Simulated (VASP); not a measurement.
**BaZnPF: formation energy of a vacancy on the Zn site**

Aim: the formation energy and local structure of a vacancy on the Zn site in BaZnPF. The start is a cell from a database of measured crystal structures.

Method: PBE; plane waves and PAW (Ba_sv, Zn, P, F), in the first sound run; inputs show where later runs differ, in VASP 6.6.1.

## (1) The host crystal

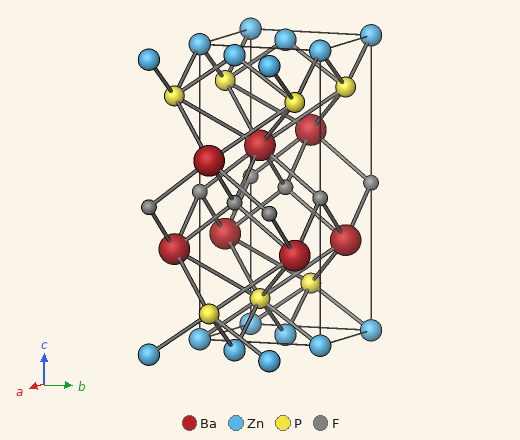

The cell as given, slightly off an axis (barium red, zinc blue, phosphorus yellow, fluorine grey). 2×1×1 cells are drawn. Some periodic images of atoms are drawn too.

As a file:

```cif
data_structure
_symmetry_space_group_name_H-M 'P 1'
_symmetry_Int_Tables_number 1
_cell_length_a 4.1563
_cell_length_b 4.1563
_cell_length_c 9.4574
_cell_angle_alpha 90.000
_cell_angle_beta 90.000
_cell_angle_gamma 90.000
_cell_volume 163.38
loop_
_atom_site_label
_atom_site_type_symbol
_atom_site_fract_x
_atom_site_fract_y
_atom_site_fract_z
_atom_site_occupancy
Ba1 Ba 0.00000 0.50000 0.66823 1
Ba2 Ba 0.50000 0.00000 0.33177 1
Zn3 Zn 0.00000 0.00000 0.00000 1
Zn4 Zn 0.50000 0.50000 0.00000 1
P5 P 0.50000 0.00000 0.85090 1
P6 P 0.00000 0.50000 0.14910 1
F7 F 0.00000 0.00000 0.50000 1
F8 F 0.50000 0.50000 0.50000 1
```

## (2) Relaxing the host crystal

First cell and atoms are relaxed at a raised cutoff, so that later runs start from this functional's own cell.

File INCAR:

```
SYSTEM = BaZnPF
PREC = Accurate
ENCUT = 520
EDIFF = 1E-06
NELM = 120
ISMEAR = 0
SIGMA = 0.05
LREAL = .FALSE.
ALGO = Normal
GGA = PE
NBANDS = 42
LORBIT = 11
LWAVE = .FALSE.
LCHARG = .FALSE.
KPAR = 4
LASPH = .TRUE.
IBRION = 2
NSW = 40
ISIF = 3
EDIFFG = -0.02
POTIM = 0.4
```

File POSCAR:

```
BaZnPF
1.0
    4.1563400000      0.0000000000      0.0000000000
    0.0000000000      4.1563400000      0.0000000000
    0.0000000000      0.0000000000      9.4574300000
Ba Zn P F
2 2 2 2
Direct
    0.0000000000      0.5000000000      0.6682300000
    0.5000000000      0.0000000000      0.3317700000
    0.0000000000      0.0000000000      0.0000000000
    0.5000000000      0.5000000000      0.0000000000
    0.5000000000      0.0000000000      0.8509000000
    0.0000000000      0.5000000000      0.1491000000
    0.0000000000      0.0000000000      0.5000000000
    0.5000000000      0.5000000000      0.5000000000
```

File KPOINTS:

```
Automatic mesh
0
Gamma
5 5 2
0 0 0
```

PAW data sets: Ba_sv, Zn, P and F (PBE family, release 64).

Started as:

```
> mpirun -np 4 vasp_std
```

What it wrote:

```text
[banner, memory and clock lines left out]
running    4 mpi-ranks, on    1 nodes
 distrk:  each k-point on    1 cores,    4 groups
 distr:  one band on    1 cores,    1 groups

 POSCAR found type information on POSCAR BaZnP F
 POSCAR found :  4 types and       8 ions
 LDA part: xc-table for (Slater+PW92), standard interpolation
 POSCAR, INCAR and KPOINTS ok, starting setup
 FFT: planning ... GRIDC
 FFT: planning ... GRID_SOFT
 FFT: planning ... GRID
 WAVECAR not read
 entering main loop
       N       E                     dE             d eps       ncg     rms          rms(c)
DAV:   1     0.668463872216E+03    0.66846E+03   -0.31301E+04  1008   0.172E+03
DAV:   2     0.490822406479E+02   -0.61938E+03   -0.59059E+03  1096   0.415E+02
DAV:   3    -0.343274713018E+02   -0.83410E+02   -0.82330E+02  1178   0.164E+02
DAV:   4    -0.385230660758E+02   -0.41956E+01   -0.41848E+01  1336   0.319E+01
DAV:   5    -0.386632252613E+02   -0.14016E+00   -0.14009E+00  1472   0.583E+00    0.120E+01
DAV:   6    -0.353089673227E+02    0.33543E+01   -0.13508E+01  1386   0.448E+01    0.794E+00
DAV:   7    -0.353790070648E+02   -0.70040E-01   -0.31180E+00  1224   0.973E+00    0.435E+00
DAV:   8    -0.353591054090E+02    0.19902E-01   -0.22179E-01  1246   0.303E+00    0.128E+00
DAV:   9    -0.353575647018E+02    0.15407E-02   -0.52681E-02  1504   0.184E+00    0.243E-01
DAV:  10    -0.353590056880E+02   -0.14410E-02   -0.86484E-03  1180   0.464E-01    0.177E-01
DAV:  11    -0.353601485365E+02   -0.11428E-02   -0.17983E-03  1286   0.296E-01    0.566E-02
DAV:  12    -0.353602317924E+02   -0.83256E-04   -0.54398E-04  1436   0.170E-01    0.168E-02
DAV:  13    -0.353602461074E+02   -0.14315E-04   -0.59094E-05  1144   0.447E-02    0.898E-03
DAV:  14    -0.353602469351E+02   -0.82772E-06   -0.58889E-06  1272   0.125E-02
   1 F= -.35360247E+02 E0= -.35360247E+02  d E =-.353602E+02
 curvature:   0.00 expect dE= 0.000E+00 dE for cont linesearch  0.000E+00
 trial: gam= 0.00000 g(F)=  0.684E-02 g(S)=  0.482E-01 ort = 0.000E+00 (trialstep = 0.100E+01)
 search vector abs. value=  0.550E-01
 bond charge predicted
       N       E                     dE             d eps       ncg     rms          rms(c)
DAV:   1    -0.358091511632E+02   -0.44891E+00   -0.82203E+00  1114   0.260E+01    0.480E+00
DAV:   2    -0.354378211070E+02    0.37133E+00   -0.16868E+00  1152   0.141E+01    0.147E+00
DAV:   3    -0.353998869454E+02    0.37934E-01   -0.59167E-02  1198   0.141E+00    0.799E-01
DAV:   4    -0.353867450928E+02    0.13142E-01   -0.37164E-02  1330   0.843E-01    0.186E-01
DAV:   5    -0.353865097698E+02    0.23532E-03   -0.26409E-03  1310   0.298E-01    0.126E-01
DAV:   6    -0.353864507939E+02    0.58976E-04   -0.53737E-04  1194   0.137E-01    0.395E-02
DAV:   7    -0.353864340309E+02    0.16763E-04   -0.10130E-04  1312   0.795E-02    0.110E-02
DAV:   8    -0.353864354085E+02   -0.13776E-05   -0.21528E-05  1216   0.260E-02    0.813E-03
DAV:   9    -0.353864361109E+02   -0.70234E-06   -0.14195E-06   752   0.783E-03
   2 F= -.35386436E+02 E0= -.35386436E+02  d E =-.261892E-01
[...]
3 F= -.35386455E+02 E0= -.35386455E+02  d E =-.262081E-01
[...]
4 F= -.35387684E+02 E0= -.35387684E+02  d E =-.122873E-02
 trial-energy change:   -0.001229  1 .order   -0.001224   -0.001415   -0.001033
 step:   3.1469(harm=  3.6809)  dis= 0.01500  next Energy=   -35.388852 (dE=-0.240E-02)
 bond charge predicted
       N       E                     dE             d eps       ncg     rms          rms(c)
DAV:   1    -0.353886883094E+02   -0.10045E-02   -0.18792E-01  1008   0.160E+00    0.224E-01
DAV:   2    -0.353891618549E+02   -0.47355E-03   -0.95600E-03  1172   0.493E-01    0.100E-01
DAV:   3    -0.353890741933E+02    0.87662E-04   -0.31638E-04  1416   0.101E-01    0.647E-02
DAV:   4    -0.353890423678E+02    0.31826E-04   -0.12435E-04  1214   0.641E-02    0.177E-02
DAV:   5    -0.353890425420E+02   -0.17423E-06   -0.23336E-05  1124   0.258E-02    0.892E-03
DAV:   6    -0.353890424000E+02    0.14201E-06   -0.97138E-07   774   0.505E-03
   5 F= -.35389042E+02 E0= -.35389042E+02  d E =-.258734E-02
 curvature:  -1.80 expect dE=-0.939E-04 dE for cont linesearch -0.542E-04
 trial: gam=-0.10764 g(F)=  0.262E-04 g(S)=  0.258E-04 ort = 0.209E-03 (trialstep = 0.143E+01)
 search vector abs. value=  0.239E-04
 reached required accuracy - stopping structural energy minimisation
```

The job ended after 49 s (4 MPI ranks of Intel Xeon Platinum 8488C (Sapphire Rapids), shared host; peak memory 1.3 GiB; 3.2 min of CPU time).

Lines that name or quote the potential files are left out of all logs, and their timing lines are given in words.

OUTCAR, selected parts (step 2):

```text
ion  position               nearest neighbor table
   1  0.000  0.500  0.668-   7 2.62   8 2.62   7 2.62   8 2.62   5 3.41   5 3.41   5 3.41   5 3.41
                             4 3.76   3 3.76   4 3.76   3 3.76   2 4.33   2 4.33   2 4.33   2 4.33
   2  0.500  0.000  0.332-   7 2.62   8 2.62   8 2.62   7 2.62   6 3.41   6 3.41   6 3.41   6 3.41
                             3 3.76   4 3.76   4 3.76   3 3.76   1 4.33   1 4.33   1 4.33   1 4.33
   3  0.000  0.000  0.000-   5 2.51   6 2.51   6 2.51   5 2.51   4 2.94   4 2.94   4 2.94   4 2.94
                             2 3.76   1 3.76   2 3.76   1 3.76
   4  0.500  0.500  0.000-   5 2.51   6 2.51   5 2.51   6 2.51   3 2.94   3 2.94   3 2.94   3 2.94
                             1 3.76   2 3.76   2 3.76   1 3.76
   5  0.500  0.000  0.851-   3 2.51   4 2.51   4 2.51   3 2.51   1 3.41   1 3.41   1 3.41   1 3.41

  LATTYP: Found a simple tetragonal cell.
 ALAT       =     4.1563400000
 C/A-ratio  =     2.2754226074

 Subroutine GETGRP returns: Found 16 space group operations
 (whereof  8 operations were pure point group operations)

The static configuration has the point symmetry D_2d.
 The point group associated with its full space group is D_4h.

 Found     12 irreducible k-points:

   k-points           NKPTS =     12   k-points in BZ     NKDIM =     12   number of bands    NBANDS=     42

   dimension x,y,z NGX =    32 NGY =   32 NGZ =   70
   dimension x,y,z NGXF=    64 NGYF=   64 NGZF=  140

   ENCUT  =  520.0 eV  38.22 Ry    6.18 a.u.   7.73  7.73 17.58*2*pi/ulx,y,z

   NELECT =      68.0000    total number of electrons

 k-points in reciprocal lattice and weights: Automatic mesh
   0.00000000  0.00000000  0.00000000       0.020
   0.20000000  0.00000000  0.00000000       0.080
   0.40000000  0.00000000  0.00000000       0.080
   0.20000000  0.20000000  0.00000000       0.080
   0.40000000  0.20000000  0.00000000       0.160
   0.40000000  0.40000000  0.00000000       0.080
   0.00000000  0.00000000  0.50000000       0.020
   0.20000000  0.00000000  0.50000000       0.080
   0.40000000  0.00000000  0.50000000       0.080
   0.20000000  0.20000000  0.50000000       0.080
   0.40000000  0.20000000  0.50000000       0.160
   0.40000000  0.40000000  0.50000000       0.080

 average (electrostatic) potential at core
       1 -36.3364       2 -36.3364       3 -36.1941       4 -36.1941       5 -84.5378
       6 -84.5378       7 -76.6533       8 -76.6533

 E-fermi :   3.2637

 k-point     1 :       0.0000    0.0000    0.0000
  band No.  band energies     occupation
    ...
     30       0.9079      2.00000
     31       0.9079      2.00000
     32       2.5482      2.00000
     33       3.0533      2.00000
     34       3.0533      2.00000
     35       3.4695      0.00000
     36       4.6711      0.00000
     37       5.3779      0.00000
     38       5.4464      0.00000
     39       6.6427      0.00000
    ...

 k-point     2 :       0.2000    0.0000    0.0000
  band No.  band energies     occupation
    ...
     30      -0.3799      2.00000
     31       1.1728      2.00000
     32       2.0559      2.00000
     33       2.5851      2.00000
     34       2.9181      2.00000
     35       4.3371      0.00000
     36       5.6209      0.00000
     37       5.7547      0.00000
     38       6.2222      0.00000
     39       6.8305      0.00000
    ...

 k-point     3 :       0.4000    0.0000    0.0000
  band No.  band energies     occupation
    ...
     30      -0.9836      2.00000
     31       1.8061      2.00000
     32       1.8355      2.00000
     33       2.3796      2.00000
     34       2.4783      2.00000
     35       4.9198      0.00000
     36       5.2555      0.00000
     37       5.6353      0.00000
     38       6.6717      0.00000
     39       6.8408      0.00000
    ...

  Total       -0.0209315     -0.0209315      0.0669347      0.0000000      0.0000000      0.0000000
  in kB       -0.1999749     -0.1999749      0.6394792      0.0000000      0.0000000      0.0000000
  external PRESSURE =       0.0798431 kB  Pullay stress =       0.0000000 kB

  energy-cutoff  :      520.00
  volume of cell :      167.70
      direct lattice vectors                 reciprocal lattice vectors
     4.189409126  0.000000000 -0.000000000     0.238697146  0.000000000  0.000000000
     0.000000000  4.189409126 -0.000000000     0.000000000  0.238697146  0.000000000
     0.000000000  0.000000000  9.554987555     0.000000000  0.000000000  0.104657384

 POSITION                                       TOTAL-FORCE (eV/Angst)
 -----------------------------------------------------------------------------------
      0.00000      2.09470      6.40279         0.000000      0.000000     -0.000364
      2.09470      0.00000      3.15220         0.000000      0.000000      0.000364
      0.00000      0.00000     -0.00000         0.000000      0.000000      0.000000
      2.09470      2.09470      9.55499        -0.000000     -0.000000      0.000000
      2.09470      0.00000      8.14464         0.000000      0.000000      0.018435
      0.00000      2.09470      1.41034        -0.000000      0.000000     -0.018435
      0.00000      0.00000      4.77749         0.000000     -0.000000      0.000000
      2.09470      2.09470      4.77749        -0.000000      0.000000      0.000000
 -----------------------------------------------------------------------------------
    total drift:                                0.000000      0.000000      0.000000

  FREE ENERGIE OF THE ION-ELECTRON SYSTEM (eV)
  ---------------------------------------------------
  free  energy   TOTEN  =       -35.3890424000 eV

  energy  without entropy=      -35.3890423999  energy(sigma->0) =      -35.38904240

 reached required accuracy - stopping structural energy minimisation

 total charge
# of ion       s       p       d       tot
------------------------------------------
    1        2.003   5.625   0.260   7.888
    2        2.003   5.625   0.260   7.888
    3        0.523   0.445   9.763  10.730
    4        0.523   0.445   9.763  10.730
    5        1.028   1.475   0.000   2.503
    6        1.028   1.475   0.000   2.503
    7        1.737   4.363   0.000   6.100
    8        1.737   4.363   0.000   6.100
--------------------------------------------------
tot         10.582  23.815  20.045  54.442

[... 3 further parts left out ...]
```

The gap is read on the k-mesh alone, so it is an upper bound where the band edges lie off the mesh. Harder data sets than Ba_sv exist (the GW ones), and pressures, volumes and forces can shift noticeably with them. The run keeps the 16 symmetry operations of its start, so it cannot find a distortion of lower symmetry.

Step by step:

```tsv
step	energy less that of the first step (eV)	largest force (eV/Å)	pressure (GPa)	volume (Å³)
1	0.0000	0.2970	1.79	163.38
2	-0.0262	0.1276	-0.08	167.73
3	-0.0262	0.1239	-0.02	167.61
4	-0.0274	0.0905	-0.02	167.64
5	-0.0288	0.0184	0.01	167.70
```

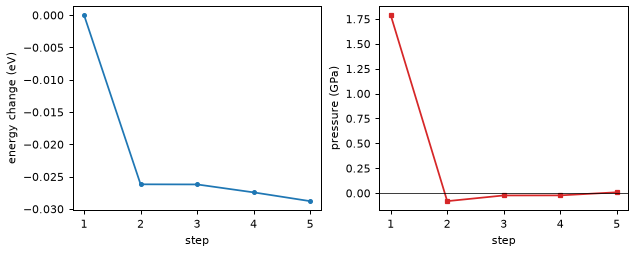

Energy and pressure along the relaxation.

```tsv
conventional cell, symmetrised	before	after	change
a (Å)	4.156	4.189	+0.8 %
b (Å)	4.156	4.189	+0.8 %
c (Å)	9.457	9.555	+1.0 %
volume (Å³/atom)	20.42	20.96	+2.6 %
```

The atoms that moved most (Å, as changes of fractional coordinates times the final cell):

```tsv
atom	dx	dy	dz	length
Ba1	0.000	0.000	0.018	0.018
Ba2	0.000	0.000	-0.018	0.018
P6	0.000	0.000	-0.014	0.014
P5	0.000	0.000	0.014	0.014
```

Final coordinates:

```xyz
8
Lattice="4.1894 0.0000 0.0000 0.0000 4.1894 0.0000 0.0000 0.0000 9.5550" Properties=species:S:1:pos:R:3 pbc="T T T"
Ba    0.0000    2.0947    6.4028
Ba    2.0947    0.0000    3.1522
Zn    0.0000    0.0000    0.0000
Zn    2.0947    2.0947    0.0000
P     2.0947    0.0000    8.1446
P     0.0000    2.0947    1.4103
F     0.0000    0.0000    4.7775
F     2.0947    2.0947    4.7775
```

A gap read on the k-mesh alone can miss the band edges.

This step gave:

```
electronic cycles              : 39
electrons                      : 68
free energy (TOTEN)            : -35.39 eV
Fermi energy                   : 3.264 eV
metallic                       : no
gap on the k-mesh              : 0.4162 eV
least direct gap on the k-mesh : 0.4162 eV
```

The run ended after 5 ionic steps, 0.029 eV below its first step, once forces and stress met EDIFFG = -0.02.

[end of part 1 of 10]

[Lines on the potential files, build, host, timing and source positions are cut from VASP's logs without a mark.]

[Logs are printed without paths, hosts, clocks, repeated set-up lines and the standing remarks that a program may print on its own settings, such as how far it seeks lower states.]

[Hosts, paths, dates, database ids (printed as entryN), source tags and the programs' standing remarks are cut or masked in the printed files.]

[Runs that stopped without an error message from VASP are left out.]

[In band tables of VASP the shares of atoms and orbitals are scaled to a sum of 1 inside the atoms' spheres.]
